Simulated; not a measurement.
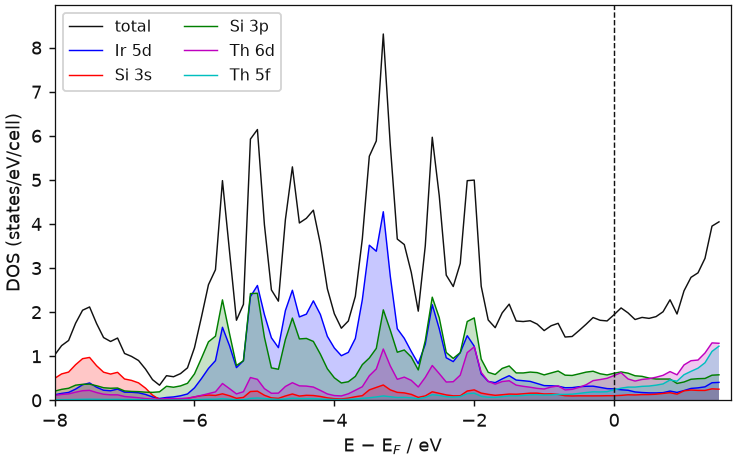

Density of states of ThSi$_{3}$Ir, space group I4mm (No. 107), 5 atoms in the cell, ThSi3Ir type. DFT PBEsol+U by linear response, scalar-relativistic, plane waves, PAW, no spin polarisation, 8×8×8 k mesh, 420 eV cutoff. Energies are counted from the Fermi level. The partial curves are projected on Löwdin-orthogonalised atomic shells.

It is a metal. The density of states at the Fermi level is about 1.9 per eV and cell (mean within 0.25 eV), or 0.39 per atom. By projected weight, the states within 0.3 eV of the Fermi level are Si 3p (35 %), Th 6d (30 %), Ir 5d (15 %) and Th 5f (15 %). The tallest peak in the window is at −3.3 eV; by projected weight it is Ir 5d (55 %), Si 3p (25 %) and Th 6d (15 %).

Spin-orbit coupling is left out, which matters for Th and Ir.

Timing: the run behind this (5 atoms in its input) took 42 s of wall time on 8 threads of Arm Neoverse V1, with a peak memory of 1.2 GiB. The host was shared, so the time is rough. The program was a development build.
